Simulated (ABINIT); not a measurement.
# The band structure of AlP

AlP, hexagonal, space group P6₃mc (No. 186), a = 3.863 Å and c = 6.341 Å. The bands below were taken from an LDA calculation by ABINIT (a plane-wave cutoff of 490 eV). Dots are the computed points. Zero is the top of the valence band.

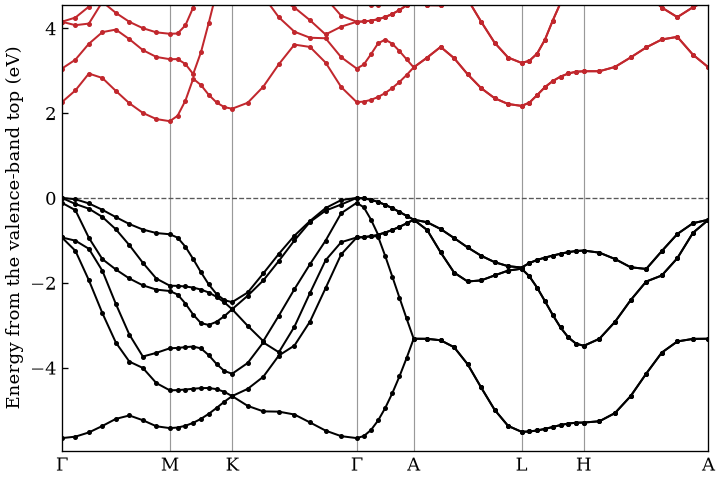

On the lines shown, the highest filled state is at Γ, the lowest empty one at M. That makes an indirect gap of 1.81 eV. Vertical transitions start at 2.26 eV, at Γ. The top valence bands (6 of them) reach down to −5.7 eV. LDA as a rule gives too small a gap, so the measured one is probably larger. AlP normally takes another structure (F4̄3m).

| point | highest filled (eV) | lowest empty (eV) | difference (eV) |
| --- | --- | --- | --- |
| Γ | 0.00 | 2.26 | 2.26 |
| M | −0.86 | 1.81 | 2.67 |
| K | −2.46 | 2.10 | 4.56 |
| A | −0.51 | 3.08 | 3.59 |
| L | −1.64 | 2.17 | 3.81 |
| H | −1.24 | 2.99 | 4.23 |

Wall times in the study that this comes from, which may hold more runs than are used here (ABINIT, LDA, AlP, 4 atoms, cutoff 18 Ha), all on 4 MPI ranks of Arm Neoverse V1, shared host:

| run | k-mesh | wall time |
| --- | --- | --- |
| SCF | 6×6×4 | 8.2 s |
| bands | – | 12 s |

Each time is that of one step. Some steps read the files of earlier runs, which need not all be listed here.
